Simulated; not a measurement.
**W$_{17}$AsSe$_{36}$ (charge −1): single-point calculation (part 1 of 3)**

- system: W$_{17}$AsSe$_{36}$ (defect cell, 54 atoms in the cell, total charge −1)
- method: DFT PBE, scalar-relativistic, plane waves, PAW, spin-polarised

The structure derives from an entry of the Crystallography Open Database.

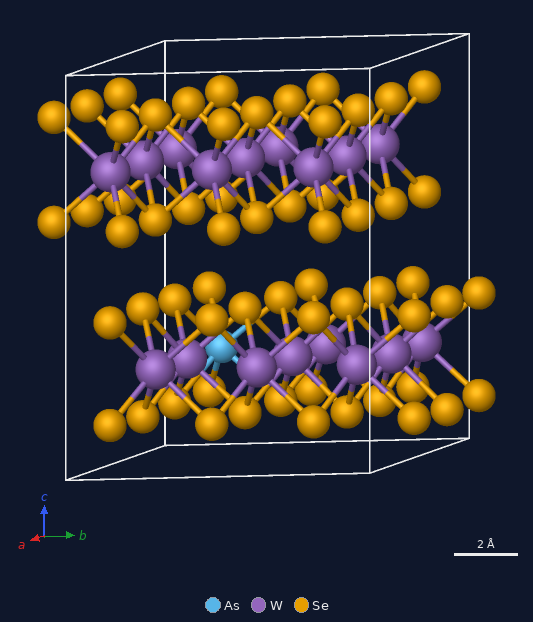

Figure 1. The structure as given in the input (ball-and-stick view of the cell of the calculation, seen slightly off an axis; bonded neighbours outside the cell are drawn too). Near neighbours in the crystal (not all of them lie inside the picture): As has 6 Se at 2.58 Å; W has 6 Se at 2.51 to 2.55 Å; Se has 3 W at 2.51 to 2.55 Å; Se has 1 As at 2.58 Å and 2 W at 2.53 Å.

Summary:

```tsv
quantity	value
outcome	converged
electrons treated	830
free energy	−378296.2210 eV
Fermi energy	13.303 eV
gap on the k-point mesh	0.10 eV
net moment of the cell	0.00 μB
integrated absolute moment	0.00 μB
largest force (length of the vector)	0.110 eV/Å
hardware	8 threads of Intel Xeon @ 2.50GHz (Skylake/Cascade Lake), 64 GiB of memory available, shared host
wall time	5.8 min (CPU time 44 min)
peak memory	9.2 GiB
```

Notes on the run: some starting moments were not kept. Spin–orbit coupling is left out, which matters for W. The k-point mesh is coarse for a cell of this size, so the results may not be converged.

The input:
```yaml
crystal:
  lattice:
    - [9.87, 0.0, 0.0]
    - [-4.935, 8.547671, 0.0]
    - [0.0, 0.0, 12.97]
  atoms:
    - { symbol: As, position: [0.1111064991, 0.2225718003, 0.2500304648], spin: 0.2 }
    - { symbol: W, position: [0.1136996948, 0.5661665423, 0.2499775199] }
    - { symbol: W, position: [0.1137926173, 0.88133913, 0.2499948217] }
    - { symbol: W, position: [0.4524389707, 0.2199414589, 0.2499843515] }
    - { symbol: W, position: [0.4523661426, 0.5662192438, 0.2499823487] }
    - { symbol: W, position: [0.4445915184, 0.8891925577, 0.249976726] }
    - { symbol: W, position: [0.7675727755, 0.220041704, 0.2499755496] }
    - { symbol: W, position: [0.7778690515, 0.5558586827, 0.2499694145] }
    - { symbol: W, position: [0.7675295876, 0.8813842877, 0.2499697732] }
    - { symbol: W, position: [0.222487366, 0.1114053082, 0.749936471] }
    - { symbol: W, position: [0.2224905209, 0.4449984542, 0.7499376615] }
    - { symbol: W, position: [0.2221094179, 0.7780157287, 0.7499368531] }
    - { symbol: W, position: [0.5558838314, 0.1117872074, 0.7499372283] }
    - { symbol: W, position: [0.555471266, 0.4446984389, 0.7499429046] }
    - { symbol: W, position: [0.5558834695, 0.7780177571, 0.7499381489] }
    - { symbol: W, position: [0.8889034475, 0.1114070422, 0.7499393803] }
    - { symbol: W, position: [0.8892042485, 0.4446965129, 0.749945883] }
    - { symbol: W, position: [0.8891983543, 0.7784266348, 0.7499464448] }
    - { symbol: Se, position: [0.111298628, 0.2226081171, 0.6202948167] }
    - { symbol: Se, position: [0.1112876936, 0.5558315054, 0.6202166392] }
    - { symbol: Se, position: [0.1112836261, 0.8893729611, 0.6202127737] }
    - { symbol: Se, position: [0.4445274133, 0.2226115644, 0.6202142887] }
    - { symbol: Se, position: [0.4445291037, 0.5558385421, 0.6202131254] }
    - { symbol: Se, position: [0.4446248621, 0.8892730622, 0.6205709697] }
    - { symbol: Se, position: [0.7780718942, 0.2226122969, 0.6202171931] }
    - { symbol: Se, position: [0.7779592835, 0.5559435909, 0.620398946] }
    - { symbol: Se, position: [0.7780652407, 0.8893738563, 0.6202152099] }
    - { symbol: Se, position: [0.2273663253, 0.1064034618, 0.1233164268], spin: 0.2 }
    - { symbol: Se, position: [0.2273838895, 0.4547661881, 0.1232683597], spin: 0.2 }
    - { symbol: Se, position: [0.2254695527, 0.7796188798, 0.1168058022] }
    - { symbol: Se, position: [0.5541507645, 0.1082957601, 0.1167822882] }
    - { symbol: Se, position: [0.5548282947, 0.444304726, 0.1211645342] }
    - { symbol: Se, position: [0.5541073438, 0.7796222009, 0.1168028454] }
    - { symbol: Se, position: [0.8789737398, 0.1063687922, 0.1232563821], spin: 0.2 }
    - { symbol: Se, position: [0.8893906998, 0.4443644544, 0.1211348924] }
    - { symbol: Se, position: [0.8894243958, 0.7788891708, 0.1211645825] }
    - { symbol: Se, position: [0.111303128, 0.2226107173, 0.8795769448] }
    - { symbol: Se, position: [0.1112996367, 0.5558386271, 0.8796631091] }
    - { symbol: Se, position: [0.1112951825, 0.8893788982, 0.8796650736] }
    - { symbol: Se, position: [0.4445222644, 0.2226047471, 0.8796632013] }
    - { symbol: Se, position: [0.44452405, 0.5558406681, 0.8796638254] }
    - { symbol: Se, position: [0.4446230719, 0.8892728305, 0.8793022776] }
    - { symbol: Se, position: [0.7780639838, 0.2226032172, 0.8796632089] }
    - { symbol: Se, position: [0.7779571056, 0.5559417457, 0.8794942549] }
    - { symbol: Se, position: [0.7780584633, 0.8893766529, 0.8796698736] }
    - { symbol: Se, position: [0.2274083029, 0.1063898551, 0.3766928203], spin: 0.2 }
    - { symbol: Se, position: [0.2273860447, 0.454797179, 0.3767043511], spin: 0.2 }
    - { symbol: Se, position: [0.2254854609, 0.7796067372, 0.3831587657] }
    - { symbol: Se, position: [0.5541673132, 0.1082823343, 0.3831732158] }
    - { symbol: Se, position: [0.5548454392, 0.4443190456, 0.3787936302] }
    - { symbol: Se, position: [0.5541228552, 0.7796395785, 0.3831477551] }
    - { symbol: Se, position: [0.8789769005, 0.1063684178, 0.376702462], spin: 0.2 }
    - { symbol: Se, position: [0.8893669823, 0.4443672145, 0.3788098186] }
    - { symbol: Se, position: [0.8893990063, 0.7788638726, 0.378788996] }
magnetization:
  spin_polarized: true
total_charge: -1
basis:
  ecutwfc: 420
  fft_grid_basis: typed
kpoints:
  mp_grid: { grid: [3, 3, 1] }
hamiltonian:
  xc: pbe
  pseudopotentials: { kind: paw }
scf:
  occupations: { method: gaussian, width: 0.05 }
output:
  forces: true
  stress: false
  eigenvalues: true
  bader: true
  write_density: true
  volumetric_format: npy
  populations: true
```

Run as:
```bash
dft run input.yaml --threads 8 --pin off --max-ram 16384MiB --backend cpu --events-out ev --progress --plain --runs-dir out
```

Output:
```
Engine: dft, x86_64-unknown-linux-gnu
Pseudopotentials: kind: paw
Pseudopotential: As, paw, valence charge 15, recommended cutoff 420 eV (normal), As.paw
Pseudopotential: W, paw, valence charge 14, recommended cutoff 420 eV (normal), W.paw
Pseudopotential: Se, paw, valence charge 16, recommended cutoff 420 eV (normal), Se.paw
Functional definition: PBE
  parameter kappa = 0.804
  parameter beta = 0.06672455060314922
  exchange = pbe_x(kappa = kappa, mu = beta*pi^2/3)
  correlation = pbe_c(beta = beta)
Crystal: 54 atoms, lattice volume = 1094.221 Å³
Basis set: ecut = 420 eV, 21415 PW (Γ), exchange–correlation on 144×144×180 points (8 copies of the dense FFT grid, shifted against one another)
Bands: 499, of which v1, the nominal top of the filled ones, is band 415 counted from 1 (414 counted from 0)
Symmetry: 1 space group operations
Space group: P1 (ITA 1), of the structure as read, at distance tolerance 1.0e-4 Å
Magnetic group: BNS 1.1 (UNI 1), of the structure as read, at distance tolerance 1.0e-4 Å
k-points: 5 of 9 (time reversal used)
Non-local potential: As, projectors of the file, l = 0: 2, l = 1: 2, l = 2: 3, l = 3: 1
Non-local potential: W, projectors of the file, l = 0: 3, l = 1: 2, l = 2: 2, l = 3: 1
Non-local potential: Se, projectors of the file, l = 0: 2, l = 1: 2, l = 2: 3, l = 3: 1
PAW form: soft (Blöchl's): semilocal exchange-correlation on the pseudo side does not see the compensation charge
PAW one-centre angular grid: As, 590 points (default); XC on 64 Gauss nodes
PAW one-centre angular grid: W, 590 points (default); XC on 64 Gauss nodes
PAW one-centre angular grid: Se, 590 points (default); XC on 64 Gauss nodes
Starting moments: Σ|m| = 1.4 μB on 7 of 54 sites
Initial wavefunctions: pseudopotential atomic-orbital guess
Functional: x = pbe(κ = 0.804, μ = 0.2195149727645171), c = pbe(β = 0.06672455060314922)
iter 1 solved again at ethr=2.40e-3 eV; its pass at ethr=3.10e-3 eV (dr2=1.99e1 eV) is discarded
SCF iter   1: F=—  HF=-378298.362346 eV  |F-HF|=—  |Δ(HF+E_count)|=         —  Δρ=1.68e-2 (↑1.68e-2 ↓1.66e-2)  dr2=2.00e1  dr2_m=3.65e-2  M=0.000 μB ∫|m|=0.158 μB  β_m=0.30  ethr=2.40e-3  ⟨swp⟩=1.3  Hψ=24333  notcnv=0
Mixer restart at iter 1: flushing history
preconditioner: auto → Resta (q_TF=auto, 2.605 Å⁻¹)  ε∞=6.1  [insulator: Δε(μ)=0.364 eV  Ē_g=8.946 eV  σ=0.050 eV  W_gap=1.00  n_scr=316 (ndim 8)  ℏωp=20.2 eV  f_vac=0.021  D(μ)=0.00/eV (n_scr^D=0)  ε∞_Penn≈6.1]
spin=Collinear: Resta preconditioning applied to the charge; magnetization (m = ρ↑ − ρ↓) channel mixes plain (no charge-response kernel on spin).
SCF iter   2: F=—  HF=-378296.609559 eV  |F-HF|=—  |Δ(HF+E_count)|=    1.75e0  Δρ=1.25e-2 (↑1.24e-2 ↓1.25e-2)  dr2=9.91e0  dr2_m=1.86e-2  M=0.000 μB ∫|m|=0.121 μB  β_m=0.65  ethr=2.40e-3  ⟨swp⟩=2.0  Hψ=5830  notcnv=0
SCF iter   3: F=—  HF=-378296.272436 eV  |F-HF|=—  |Δ(HF+E_count)|=   3.37e-1  Δρ=3.40e-3 (↑3.35e-3 ↓3.40e-3)  dr2=1.07e0  dr2_m=1.49e-4  M=0.003 μB ∫|m|=0.023 μB  β_m=0.64  ethr=1.19e-3  ⟨swp⟩=3.0  Hψ=8001  notcnv=0
SCF iter   4: F=—  HF=-378296.235278 eV  |F-HF|=—  |Δ(HF+E_count)|=   3.72e-2  Δρ=1.60e-3 (↑1.59e-3 ↓1.60e-3)  dr2=2.59e-1  dr2_m=6.47e-6  M=-0.004 μB ∫|m|=0.009 μB  β_m=0.77  ethr=1.28e-4  ⟨swp⟩=2.0  Hψ=5988  notcnv=0  defer=758
SCF iter   5: F=—  HF=-378296.223175 eV  |F-HF|=—  |Δ(HF+E_count)|=   1.21e-2  Δρ=1.01e-3 (↑1.01e-3 ↓1.01e-3)  dr2=1.34e-1  dr2_m=8.05e-7  M=-0.002 μB ∫|m|=0.004 μB  β_m=0.67  ethr=3.12e-5  ⟨swp⟩=2.0  Hψ=9036  notcnv=0  defer=758
SCF iter   6: F=—  HF=-378296.211016 eV  |F-HF|=—  |Δ(HF+E_count)|=   1.22e-2  Δρ=4.00e-4 (↑3.98e-4 ↓4.00e-4)  dr2=1.74e-2  dr2_m=6.56e-7  M=-0.001 μB ∫|m|=0.002 μB  β_m=0.72  ethr=1.62e-5  ⟨swp⟩=2.0  Hψ=6862  notcnv=0  defer=758
SCF iter   7: F=—  HF=-378296.218595 eV  |F-HF|=—  |Δ(HF+E_count)|=   7.58e-3  Δρ=1.87e-4 (↑1.85e-4 ↓1.87e-4)  dr2=2.84e-3  dr2_m=2.16e-7  M=-0.001 μB ∫|m|=0.001 μB  β_m=0.81  ethr=2.09e-6  ⟨swp⟩=2.0  Hψ=5818  notcnv=0  defer=758
SCF iter   8: F=—  HF=-378296.220809 eV  |F-HF|=—  |Δ(HF+E_count)|=   2.21e-3  Δρ=1.08e-4 (↑1.08e-4 ↓1.08e-4)  dr2=1.48e-3  dr2_m=1.59e-8  M=-0.000 μB ∫|m|=0.001 μB  β_m=0.78  ethr=3.42e-7  ⟨swp⟩=2.0  Hψ=8080  notcnv=0  defer=758
SCF iter   9: F=—  HF=-378296.220949 eV  |F-HF|=—  |Δ(HF+E_count)|=   1.40e-4  Δρ=8.33e-5 (↑8.33e-5 ↓8.33e-5)  dr2=1.10e-3  dr2_m=1.19e-9  M=-0.000 μB ∫|m|=0.000 μB  β_m=0.68  ethr=1.78e-7  ⟨swp⟩=2.0  Hψ=6660  notcnv=0  defer=758
SCF iter  10: F=—  HF=-378296.220942 eV  |F-HF|=—  |Δ(HF+E_count)|=   6.98e-6  Δρ=2.83e-5 (↑2.83e-5 ↓2.83e-5)  dr2=8.87e-5  dr2_m=4.11e-10  M=-0.000 μB ∫|m|=0.000 μB  β_m=0.71  ethr=1.32e-7  ⟨swp⟩=2.0  Hψ=5028  notcnv=0  defer=758
SCF iter  11: F=—  HF=-378296.220992 eV  |F-HF|=—  |Δ(HF+E_count)|=   5.01e-5  Δρ=1.99e-5 (↑1.99e-5 ↓1.99e-5)  dr2=5.40e-5  dr2_m=7.60e-11  M=-0.000 μB ∫|m|=0.000 μB  β_m=0.59  ethr=1.07e-8  ⟨swp⟩=2.0  Hψ=7282  notcnv=0  defer=758
SCF iter  12: F=—  HF=-378296.220997 eV  |F-HF|=—  |Δ(HF+E_count)|=   4.95e-6  Δρ=7.58e-6 (↑7.58e-6 ↓7.57e-6)  dr2=3.80e-6  dr2_m=3.30e-11  M=-0.000 μB ∫|m|=0.000 μB  β_m=0.72  ethr=6.51e-9  ⟨swp⟩=2.0  Hψ=6234  notcnv=0  defer=758
SCF iter  13: F=—  HF=-378296.221003 eV  |F-HF|=—  |Δ(HF+E_count)|=   5.98e-6  Δρ=3.39e-6 (↑3.39e-6 ↓3.39e-6)  dr2=1.07e-6  dr2_m=9.49e-12  M=-0.000 μB ∫|m|=0.000 μB  β_m=0.74  ethr=4.58e-10  ⟨swp⟩=2.0  Hψ=6670  notcnv=0  defer=758
SCF iter  14: F=—  HF=-378296.221003 eV  |F-HF|=—  |Δ(HF+E_count)|=   6.15e-7  Δρ=2.57e-6 (↑2.57e-6 ↓2.57e-6)  dr2=7.64e-7  dr2_m=2.65e-12  M=-0.000 μB ∫|m|=0.000 μB  β_m=0.66  ethr=1.29e-10  ⟨swp⟩=2.0  Hψ=6866  notcnv=0  defer=758
SCF iter  15: F=—  HF=-378296.221004 eV  |F-HF|=—  |Δ(HF+E_count)|=   1.06e-7  Δρ=1.25e-6 (↑1.25e-6 ↓1.25e-6)  dr2=2.02e-7  dr2_m=6.77e-13  M=-0.000 μB ∫|m|=0.000 μB  β_m=0.57  ethr=9.21e-11  ⟨swp⟩=2.0  Hψ=6858  notcnv=0  defer=758
SCF iter  16: F=-378296.221004 eV  HF=-378296.221004 eV  |F-HF|=1.65e-8  |Δ(HF+E_count)|=   1.72e-8  Δρ=6.85e-7 (↑6.82e-7 ↓6.85e-7)  dr2=3.92e-8  dr2_m=3.41e-13  M=-0.000 μB ∫|m|=0.000 μB  ethr=1.20e-11  ⟨swp⟩=9.6  Hψ=19210  notcnv=0
SCF 1 converged in 16 iterations: F = -378296.221004 eV  dr2 = 3.92e-8
  greatest PAW one-centre occupation: 1.000 electrons in one spin orbital (limit 2), on the Se atom at site 48 (counted from 0), in its partial waves of l = 2
```

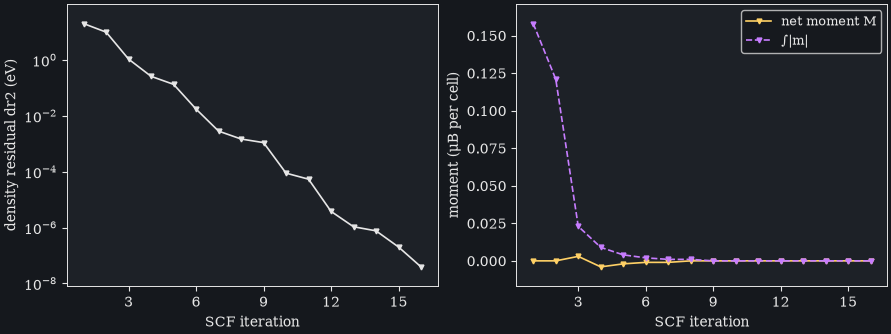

Figure 2. Convergence of the self-consistent field: density residual dr2 and magnetic moment against the SCF iteration. The residual falls at every step. The net moment stays at 0.0 μB per cell, and ∫|m| falls to zero.

```
WARN: the starting moments were not kept: the SCF closed with an absolute magnetisation of 3.7e-6 μB, where they sum to 1.4 μB in size (7 sites). That is at most 0.1 of that sum. Measured as dr2_m measures the in/out step, that magnetisation stands 2.2e-13 eV from none, at or under the dr2_threshold of 1.0e-7 eV: it is no larger than a step whose dr2_m would equal this threshold. The system may hold no moment; this SCF shows only that its start led to no more than that. To try another start: raise the starting moments (crystal.atoms[].spin, magnetization.per_species, magnetization.initial_magnetization, or on a non-collinear deck that types none of these the spinor_matrix: blocks that start its atoms; where the total moment is fixed, keep their sum and leave initial_magnetization as it is; typed ones take the place of any that the run laid by itself, positive ones on a crystal's lanthanoids without a Hubbard term where scf.initial_density.shell_occupations: [] is typed) or, if the notice of its spin-set hold's release reads "site moments contracting" or "site moments show no strong build", lengthen the hold (scf.mixing.spin_hold: { on: { confirm: 4 } }). Each may lead to a state that holds a moment. A second SCF, from the converged charge density, with the starting moments and any scf.initial_density.shell_occupations laid on it anew, would have followed, and was not run: the deck does not ask for one (magnetization.retry_lost_moments is false, the default). To let it run, set magnetization.retry_lost_moments: true and run the deck again, where that key's refused combinations let it; where memory then withholds it, that run's warning says so.
SCF converged after 16 iterations
Magnetization: -0.0000 μB (415.0000 up, 415.0000 down)
Absolute magnetization: 0.0000 μB (∫|ρ↑−ρ↓|, with the PAW one-centre terms)
Spin contamination: 0.0000 ħ² per cell (⟨S²⟩ above its minimum at these occupations)
Per-site moments (μB) at R_I (Å): [(-3.923659328951393e-8, 1.062630758191217), (2.873165277205566e-7, 1.0365740862621302), (5.742994564092833e-8, 1.0364710204673087), (9.645827701157758e-8, 1.0364367767762315), (-5.9498281994163895e-8, 1.036461737086733), (-1.8668374051983992e-8, 1.0508776678747613), (2.948539371035986e-7, 1.0365505630362155), (2.702731557851067e-7, 1.0455912710805084), (-7.621512601866578e-8, 1.0364718563101345), (-2.5453127900750555e-10, 1.0462170433516527), (2.537101939955011e-9, 1.0462168451921232), (1.3551757662303709e-8, 1.0462181886448028), (2.3235958034433746e-8, 1.0462187858670848), (1.150242055179432e-8, 1.0463576288553793), (1.5267694801845526e-8, 1.046218406779536), (-2.1892990009170037e-10, 1.0462209089210548), (-1.3173878297295456e-8, 1.0463550402901642), (9.389728424597414e-9, 1.046367748959625), (-2.118811941826932e-9, 1.0468739271523242), (-4.325297730401804e-9, 1.0462168451921232), (-5.919476289170542e-9, 1.0462170433516527), (-6.941772309585055e-9, 1.046231965197931), (-4.924532878779288e-9, 1.0462364346992694), (-5.490814419479816e-9, 1.046222453292851), (-4.450204296503492e-9, 1.0462234377524078), (-3.3221901490310503e-9, 1.0467819984435243), (-4.669805089090789e-9, 1.0462209089210548), (-1.41559856843597e-7, 1.0435800851571455), (-4.0864499336028596e-8, 1.0434984247993058), (-2.302117407737358e-8, 1.0364912911336195), (-2.2301649154101628e-8, 1.0364367767762315), (-3.040432339929184e-8, 1.0456337324180367), (-1.1064906225617004e-8, 1.0364696401851676), (-5.8394060670542104e-8, 1.0435025615431244), (-4.3522254277192206e-8, 1.045672278103875), (-3.314942326057428e-8, 1.0456063489204384), (-1.8035038538015426e-9, 1.0468554740884315), (-3.077830832444036e-9, 1.0462198032533618), (-5.28047093725365e-9, 1.0462187642907137), (-6.261475624131156e-9, 1.046234509361668), (-4.573720813508999e-9, 1.0462288653450709), (-4.619123392214702e-9, 1.0462181886448028), (-2.832237213326856e-9, 1.0462261535961241), (-2.182251912337359e-9, 1.0467879767635633), (-4.5245532968026515e-9, 1.0462359492969264), (-1.390074115532156e-7, 1.0436089873162824), (-4.4636176442706634e-8, 1.0435210023826462), (-2.2106269157441732e-8, 1.0364710204673087), (-2.3181229192281827e-8, 1.0364648163357533), (-3.093374075377054e-8, 1.045656448033093), (-1.08050383986331e-8, 1.036461737086733), (-5.832854592576507e-8, 1.0435685806297625), (-4.328168699080323e-8, 1.0456228199580866), (-3.271596264639927e-8, 1.0455912710805084)]
Free energy (F): -378296.221004 eV
Harris-Foulkes:  -378296.221004 eV  (|F-HF|=1.65e-8)
Internal energy: -378296.211624 eV  (E = F + TS)
E sigma→0 (E₀):  -378296.216314 eV
Entropy (-TS):   -0.009380 eV (-0.174 meV/atom)
Fermi energy:    13.303051 eV
--- Per-component energies (eV) ---
  E_band       = -15179.491678
  E_kinetic    = 12092.392339
  E_local      = -103270.929893  (includes V_loc(G=0)·N_el)
  E_nonlocal   = -22088.667897
  E_hartree    = 49915.212111
  E_xc         = -8404.478393
  E_vxc        = -7721.696708  (∫ρ·V_xc dr)
  E_paw        = -216210.441166  (= ΣΔE_a)
  E_vpaw       = 5979.002866  (= ΣTr[D̂ρ^β])
  E_aug_tail   = -0.022275  (compensation charges beyond the density's cutoff)
  E_ewald      = -90329.276450
  E_smearing   = -0.009380  (= −TS)
  E_closure    = -0.000000  (closes the sum)
  E_deformation_potential = -18.785738  (in the stress; not in F)
  Σ components = -378296.221004   (vs F -378296.221004, Δ=0.00e0)
```
